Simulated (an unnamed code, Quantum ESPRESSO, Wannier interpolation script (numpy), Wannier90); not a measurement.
# TiW: spin Hall conductivity from Wannier functions, part 2 of 2

Wanted: a Wannier model of TiW with spin–orbit coupling and its spin Hall conductivity.

Quantum ESPRESSO and Wannier90; PBE, plane waves, spinors with spin–orbit coupling; Wannier interpolation.

So far. Step 2 (SCF on spinors): The run, held to time reversal, converged; its Fermi energy lies at 17.90 eV on this program's zero.

### 7. Check of the interpolation

Level of this step: PBE plane-wave DFT on spinors with spin-orbit coupling, PseudoDojo norm-conserving fully relativistic potentials; Wannier interpolation (Wannier90).

Before any sum the model is held against the path.

w.win reads:

```
(the same file with)
geninterp = true
```

Launch:

```
$ OMP_NUM_THREADS=1 postw90.x w > geninterp.out
```

What it wrote:

```text
[excerpt: banners, tables of k-points and intermediate centres left out]
                                    SYSTEM
                                    ------
                              Lattice Vectors (Ang)
                    a_1     1.593725  -2.254634   0.000000
                    a_2     1.593725   2.254634   0.000000
                    a_3     0.000000   0.000000   4.468117
                   Unit Cell Volume:      32.11028  (Ang^3)
                        Reciprocal-Space Vectors (Ang^-1)
                    b_1     1.971226  -1.393393   0.000000
                    b_2     1.971226   1.393393  -0.000000
                    b_3    -0.000000   0.000000   1.406227
 *----------------------------------------------------------------------------*
 |   Site       Fractional Coordinate          Cartesian Coordinate (Ang)     |
 +----------------------------------------------------------------------------+
 | ti   1   0.00000   0.00000   0.00000   |    0.00000   0.00000   0.00000    |
 | w    1   0.50000   0.50000   0.50000   |    1.59373   0.00000   2.23406    |
 *----------------------------------------------------------------------------*
 *-------------------------------- POSTW90 -----------------------------------*
 |  Number of Wannier Functions               :                36             |
 |  Number of electrons per state             :                 1             |
 |  Scissor shift applied to conduction bands :             0.000             |
 |  Number of valence bands                   :       not defined             |
 |  Fermi energy (eV)                         :             0.000             |
 |  Output verbosity (1=low, 5=high)          :                 1             |
 |  Timing Level (1=low, 5=high)              :                 1             |
[... cut ...]
 *----------------------------------------------------------------------------*
 *------------------------Generic Band Interpolation--------------------------*
 |  Compute Properties at given k-points      :                 T             |
 |  Calculate band gradients                  :                 F             |
 |  Write data into a single file             :                 T             |
 *----------------------------------------------------------------------------*
 *---------------------------------- K-MESH ----------------------------------*
 +----------------------------------------------------------------------------+
 |                    Distance to Nearest-Neighbour Shells                    |
 |                    ------------------------------------                    |
 |          Shell             Distance (Ang^-1)          Multiplicity         |
 |          -----             -----------------          ------------         |
 +----------------------------------------------------------------------------+
 | The b-vectors are chosen automatically                                     |
 | The following shells are used:                       1,  2,  3             |
 +----------------------------------------------------------------------------+
 |                        Shell   # Nearest-Neighbours                        |
 |                        -----   --------------------                        |
 |                          1               2                                 |
 |                          2               4                                 |
 |                          3               2                                 |
 +----------------------------------------------------------------------------+
 | Completeness relation is fully satisfied [Eq. (B1), PRB 56, 12847 (1997)]  |
 +----------------------------------------------------------------------------+
 |                  b_k Vectors (Ang^-1) and Weights (Ang^2)                  |
 |                  ----------------------------------------                  |
 |            No.         b_k(x)      b_k(y)      b_k(z)        w_b           |
 |            ---        --------------------------------     --------        |
 +----------------------------------------------------------------------------+
 |                           b_k Directions (Ang^-1)                          |
 |                           -----------------------                          |
 |            No.           x           y           z                         |
 |            ---        --------------------------------                     |
 +----------------------------------------------------------------------------+
 Reading restart information from file w.chk :
 written on   at 21:13:30 ... done
 *---------------------------------------------------------------------------*
 |                      Generic Band Interpolation routines                  |
 *---------------------------------------------------------------------------*
 |                                All done.                                  |
 *---------------------------------------------------------------------------*
 *===========================================================================*
 *===========================================================================*
 All done: postw90 exiting
```

Wannier model against the run's bands. The electronic bands at the labelled points (eV, zero at the Fermi level; # counts the bands kept):

```csv
point,#5,#6,#7,#8,#9,#10,#11,#12
Γ,-1.99,-1.99,0.35,0.35,0.51,0.51,0.74,0.74
Y,-3.18,-3.17,-1.55,-1.55,1.30,1.30,3.22,3.22
C0,-2.63,-2.62,-1.74,-1.73,-0.10,-0.10,2.76,2.76
Σ0,-2.63,-2.62,-1.74,-1.73,-0.10,-0.10,2.76,2.76
Γ,-1.99,-1.99,0.35,0.35,0.51,0.51,0.74,0.74
Z,-1.67,-1.67,-0.88,-0.84,0.18,0.18,0.44,0.53
```

The same for DFT:

```csv
point,#5,#6,#7,#8,#9,#10,#11,#12
Γ,-1.99,-1.99,0.35,0.35,0.51,0.51,0.74,0.74
Y,-3.21,-3.21,-1.57,-1.57,1.28,1.28,3.08,3.08
C0,-2.62,-2.62,-1.74,-1.74,-0.09,-0.09,2.65,2.65
Σ0,-2.62,-2.62,-1.74,-1.74,-0.09,-0.09,2.65,2.65
Γ,-1.99,-1.99,0.35,0.35,0.51,0.51,0.74,0.74
Z,-1.67,-1.67,-0.85,-0.85,0.19,0.19,0.47,0.47
```

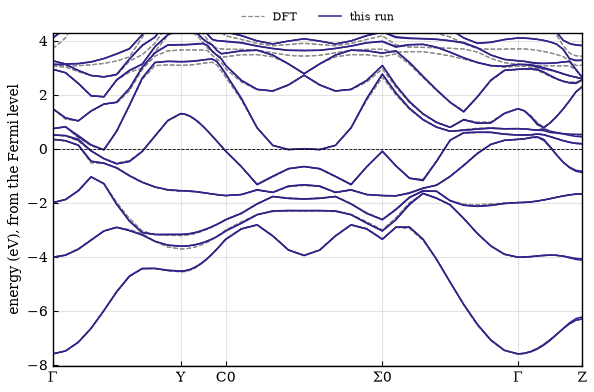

Electronic bands along the path; dashed: DFT.

This step gave:

| Item | Value |
| --- | --- |
| miss along the path near the Fermi energy, r.m.s. | 0.0163 eV |
| miss along the path near the Fermi energy, largest | 0.084 eV |

### 8. Sums over the zone

The spin Berry curvature peaks sharply where spin–orbit coupling splits states near the Fermi energy, so the sum is repeated on finer meshes, and a temperature smooths the occupation step.

A script takes Wannier90's subspace and gauge as they are, with no iterations of its own, and reads the exact spin matrices. Pairs of states closer than 0.02 eV are damped in the spin and orbital sums (the key broadening serves the optics alone). Meshes are rounded to multiples of the Wannier mesh, and the results are averaged over the point group, which imposes its zeros and equalities. The key l_leaves_out drops the listed p shells from the orbital operator. 

berry.in reads:

```
seed = w
model = wannier90
reduce_mesh = true
fermi_energy = 17.89773
temperature = 300
threads = 2
electrons = 10
meshes = 20 20 12  40 40 24  60 60 36
outer_window = 10.1 60.51
frozen_window = 10.1 20.9
l_leaves_out = 2 5  # p shells of the metals
broadening = 0.1
```

Launch:

```
$ python berry.py berry.in
```

What it wrote:

```text
Wannier interpolation of Berry-phase quantities

 bands 74, functions 36, k-points 75 (5 5 3), neighbours 8
 states in the outer window: 68 to 72; frozen: 10 to 18
 subspace: Omega_I = 30.0370 A^2 [...]; least singular value of the projections 6.35e-02; [...]; share on the trial orbitals 0.9774
 total spread 35.9290 A^2
   n      centre (A)                     spread (A^2)
   1    0.7715   -0.0012    0.0000     1.0133
   2   -0.7729    0.0011    0.0000     1.0087
   3    0.0000    0.3318   -0.6101     1.0876
   4    0.0005   -0.2981   -0.6244     1.0928
   5   -0.7713   -0.0013   -0.0003     1.0152
   6    0.7713    0.0012    0.0000     1.0220
[...]
sums are averaged over 16 operations of the point group (8 with time reversal)
 Fermi level of the model for 10 electrons at 300 K: 17.9335 eV (+36 meV from the typed one)
 model ready after 8 s

 anomalous Hall conductivity at the Fermi level (S/cm)
   mesh            T = 0: yz          zx          xy    |  T: yz          zx          xy       seconds   points summed
   20   20   12          0.0         0.0         0.0  |         0.0         0.0         0.0       6.2      4800
   40   40   24          0.0         0.0         0.0  |         0.0         0.0         0.0      10.2      7875
   60   60   36          0.0         0.0         0.0  |         0.0         0.0         0.0      28.5     22575
 mesh 20 20 12: spin Hall z:xy x:yz y:zx    -555.7     -26.6    -325.4; orbital    4004.8    4565.1    2373.6; Nernst   0.000   0.000   0.000
 mesh 40 40 24: spin Hall z:xy x:yz y:zx    -540.3     -10.9    -317.1; orbital    3924.1    4546.6    2370.7; Nernst   0.000   0.000   0.000
 mesh 60 60 36: spin Hall z:xy x:yz y:zx    -546.8     -14.2    -322.4; orbital    3953.6    4524.4    2371.3; Nernst   0.000   0.000   0.000
 largest part removed by the averaging on the shifted mesh 20 20 12 (noise of model and mesh): ahc 11, shc 52, ohc 75

 at the Fermi level, T = 300 K: states below 10.001, density of states 2.969 /eV a cell
[...]
plasma energies xx yy zz (eV):    6.694    6.189    6.588
[...]
spin Hall conductivity ((hbar/e) S/cm); rows current, columns field
   x         0.0        0.0        0.0
             0.0        0.0      -14.2
             0.0       64.8        0.0
   y         0.0        0.0      331.0
             0.0        0.0        0.0
          -322.4        0.0        0.0
   z         0.0     -546.8        0.0
           609.7        0.0        0.0
             0.0        0.0        0.0
 orbital (atom-centred) Hall conductivity ((hbar/e) S/cm); rows current, columns field
   x         0.0        0.0        0.0
             0.0        0.0     4524.4
             0.0    -3955.4        0.0
   y         0.0        0.0    -2656.9
             0.0        0.0        0.0
          2371.3        0.0        0.0
   z         0.0     3953.6        0.0
         -5980.9        0.0        0.0
             0.0        0.0        0.0
[...]
done after 52 s
```

The job ended after 53 s (2 threads; peak memory 0.43 GiB; 1.7 min of CPU time).

Counting electrons on the dense mesh moves the Fermi energy by +36 meV from the typed one; the mesh and smearing of the self-consistent run and the miss of the model all enter. All sums of the script use the moved value.

The model follows the run's bands within 1.5 eV of the Fermi energy to 16 meV r.m.s. and 84 meV at worst, inside the 50 and 400 meV that were set as limits.

On the meshes from coarse to fine the spin Hall component z:xy at 300 K reads -556, -540 and -547 (hbar/e) S/cm. The last step changes it by about 1 %, so at the Fermi energy the sum has settled for this model.

T = 300 K, mesh [60, 60, 36]. Spin Hall conductivity against shift of the Fermi energy, zero at the neutral filling; values in (hbar/e) S/cm:

```
shift of the Fermi energy (eV)  z:xy   x:yz   y:zx
                         -1.50  -550    266   83.9
                         -1.25  -811    285  -73.9
                         -1.00  -581  -21.1   53.4
                         -0.75  -157   -329    340
                         -0.50  -448   -596   77.1
                         -0.25  -642  -35.1   -427
                          0.00  -547  -14.2   -322
                          0.25  -325   -230   -226
                          0.50  -378   -311   -581
                          0.75  -566   -547   -702
                          1.00  -514   -462   -477
                          1.25  -362   -420   -597
                          1.50  -153   -394   -454
```

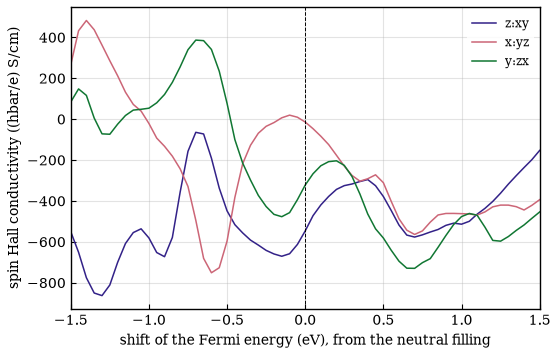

Spin Hall conductivity, plotted against shift of the Fermi energy.

Lorentzian half width 0.1 eV; sound only where both levels lie in the frozen window. The interband conductivity by photon energy:

```csv
photon energy (eV),Re xx (S/cm),Re yy (S/cm),Re zz (S/cm)
0.0000,1519,1362,1397
0.2500,2384,2285,2454
0.5000,5814,4878,5393
0.7500,5413,4883,4801
1.0000,3896,4458,4298
1.2500,3872,5010,4046
1.5000,4053,5123,4037
1.7500,4543,4990,5193
2.0000,4723,4747,5623
2.2500,5038,5269,5655
2.5000,5637,5868,6103
2.7500,6400,6489,6256
3.0000,6937,7045,6476
3.2500,7282,7333,6802
3.5000,7777,7329,7485
3.7500,9350,7779,8368
4.0000,11056,9130,10266
4.2500,10778,10166,12387
4.5000,11200,12036,13623
4.7500,11672,13083,13146
5.0000,11437,12124,10311
5.2500,9940,10713,8306
5.5000,8059,8307,6473
5.7500,6958,6911,6006
6.0000,5749,5532,5336
```

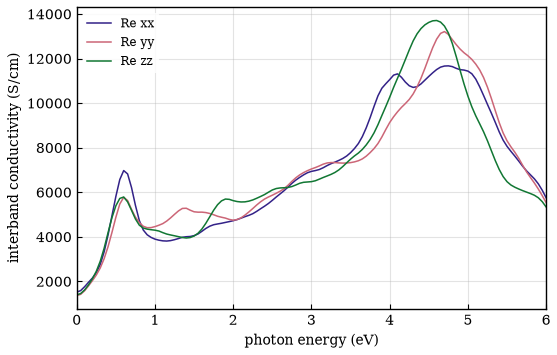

Interband conductivity, plotted against photon energy.

### 9. Spin Hall conductivity by postw90

postw90 gives one component by its own formula, as a check of size and sign.

w.win reads:

```
(the same file with)
berry = true
berry_task = shc
shc_method = qiao
berry_kmesh = 15 15 9
shc_alpha = 2
shc_beta = 3
shc_gamma = 1
kubo_adpt_smr = false
kubo_smr_fixed_en_width = 0.05
fermi_energy_min = 16.8977
fermi_energy_max = 18.8977
fermi_energy_step = 0.1
```

Launch:

```
$ OMP_NUM_THREADS=1 mpirun -n 2 postw90.x w > shc.out
```

What it wrote:

```text
[excerpt: banners, tables of k-points and intermediate centres left out]
                                    SYSTEM
                                    ------
                              Lattice Vectors (Ang)
                    a_1     1.593725  -2.254634   0.000000
                    a_2     1.593725   2.254634   0.000000
                    a_3     0.000000   0.000000   4.468117
                   Unit Cell Volume:      32.11028  (Ang^3)
                        Reciprocal-Space Vectors (Ang^-1)
                    b_1     1.971226  -1.393393   0.000000
                    b_2     1.971226   1.393393  -0.000000
                    b_3    -0.000000   0.000000   1.406227
 *----------------------------------------------------------------------------*
 |   Site       Fractional Coordinate          Cartesian Coordinate (Ang)     |
 +----------------------------------------------------------------------------+
 | ti   1   0.00000   0.00000   0.00000   |    0.00000   0.00000   0.00000    |
 | w    1   0.50000   0.50000   0.50000   |    1.59373   0.00000   2.23406    |
 *----------------------------------------------------------------------------*
 *-------------------------------- POSTW90 -----------------------------------*
 |  Number of Wannier Functions               :                36             |
 |  Number of electrons per state             :                 1             |
 |  Scissor shift applied to conduction bands :             0.000             |
 |  Number of valence bands                   :       not defined             |
 |  Fermi energy     :      21 steps from   16.898 to   18.898 eV             |
 |  Output verbosity (1=low, 5=high)          :                 1             |
 |  Timing Level (1=low, 5=high)              :                 1             |
[... cut ...]
 +----------------------------------------------------------------------------+
 | Completeness relation is fully satisfied [Eq. (B1), PRB 56, 12847 (1997)]  |
 +----------------------------------------------------------------------------+
 |                  b_k Vectors (Ang^-1) and Weights (Ang^2)                  |
 |                  ----------------------------------------                  |
 |            No.         b_k(x)      b_k(y)      b_k(z)        w_b           |
 |            ---        --------------------------------     --------        |
 +----------------------------------------------------------------------------+
 |                           b_k Directions (Ang^-1)                          |
 |                           -----------------------                          |
 |            No.           x           y           z                         |
 |            ---        --------------------------------                     |
 +----------------------------------------------------------------------------+
 Reading restart information from file w.chk :
 written on   at 21:13:30 ... done
 Reading overlaps from w.mmn in get_AA_R
 Reading spin matrices from w.spn in get_SS_R : Created
 Reading spin matrices from w.spn in get_SHC_R : Created
 Reading overlaps from w.mmn in get_SHC_R
 Properties calculated in module  b e r r y
   * Spin Hall Conductivity
     Qiao's SHC (Phys.Rev.B 98.214402)
     Fermi energy scan
 Calculation started
   k-points       wall      diff
 Interpolation grid: 15 15 9
 Using fixed smearing
       fixed smearing width    0.050 eV
 Output data files related to Spin Hall conductivity:
   * w-shc-fermiscan.dat
 All done: postw90 exiting
```

T = 0 K, mesh [15, 15, 9]. Spin Hall conductivity, x:yz against shift of the Fermi energy, zero at the Fermi energy typed for the model:

```csv
shift of the Fermi energy (eV),"spin Hall conductivity, x:yz ((hbar/e) S/cm)"
-1.000,-31.1
-0.900,-124
-0.800,-145
-0.700,-607
-0.600,-418
-0.500,-442
-0.400,-281
-0.300,-61.5
-0.200,-38.6
-0.100,-109
0.000,-67.3
0.100,-54
0.200,-163
0.300,-251
0.400,-305
0.500,-258
0.600,-410
0.700,-499
0.800,-422
0.900,-352
1.000,-346
```

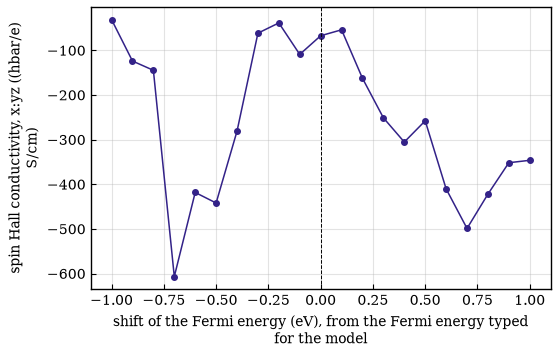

Spin Hall conductivity, x:yz, plotted against shift of the Fermi energy.

The scan is centred on the Fermi energy typed for the model. At zero temperature and on this coarse mesh it is a rough check: at zero shift it gives -67.3, and the dense sum at 300 K gave -14.2 for this component, at a Fermi energy moved by +36 meV. The two also damp close pairs of states differently (0.05 and 0.02 eV), which matters where spin–orbit splittings are that small.

### 10. A check by hand

The volume an atom is 16.06 Å³, and its cube root, d = 2.52 Å, serves as a length scale. One conductance quantum over that length gives (e²/h)/d = 3.874×10⁻⁵ S / 2.52×10⁻⁸ cm = 1537 S/cm. The computed -547 (ħ/e) × S/cm is -0.36 of that. For a sample with a resistivity of 50 μΩ cm (σ = 2×10⁴ S/cm, a value assumed for the example) the spin Hall angle, θ = (2e/ħ) σ_s/σ, would be 2 × -547/20000 = -5.5 %; authors who leave out the factor 2 quote half of that.

### 11. Results

```
spin Hall conductivity z:xy (spin:current,field) at 300 K : -547 (hbar/e) S/cm
Wannier functions                                         : 36, miss along the path 16 meV r.m.s. near the Fermi energy
```

**Reading.** The spin Hall conductivity z:xy is -547 (hbar/e) S/cm, a sizeable value. Within ±1.0 eV this spin Hall component is largest in size, about -673, with the Fermi energy shifted by -0.90 eV; away from zero shift the mesh wasn't checked. Along the transition series the intrinsic spin Hall conductivity tends to be negative up to about seven s and d electrons an atom and positive beyond, following the sign of L·S. This crystal has 5, and its sign follows the trend. Only the intrinsic part is computed; wherever there are carriers, scattering adds side-jump and skew parts of either sign. The cell comes from a database of computed structures and need not be a phase that has been made.

[Logs and program files are shortened in this print: banners, set-up blocks, solver, clock and traceback lines can be left out without a mark of their own.]

[Logs are printed without paths, hosts, clocks, repeated set-up lines and the standing remarks that a program may print on its own settings, such as how far it seeks lower states.]

[Hosts, paths, dates, database ids (printed as entryN), source tags and the programs' standing remarks are cut or masked in the printed files.]

[Where a cell is said to come from a database of computed structures, the database is the Materials Project.]

[Lattice constants of own cells that a recipe calls measured were typed without a cited source.]

[This study's Quantum ESPRESSO runs used version 7.5.]
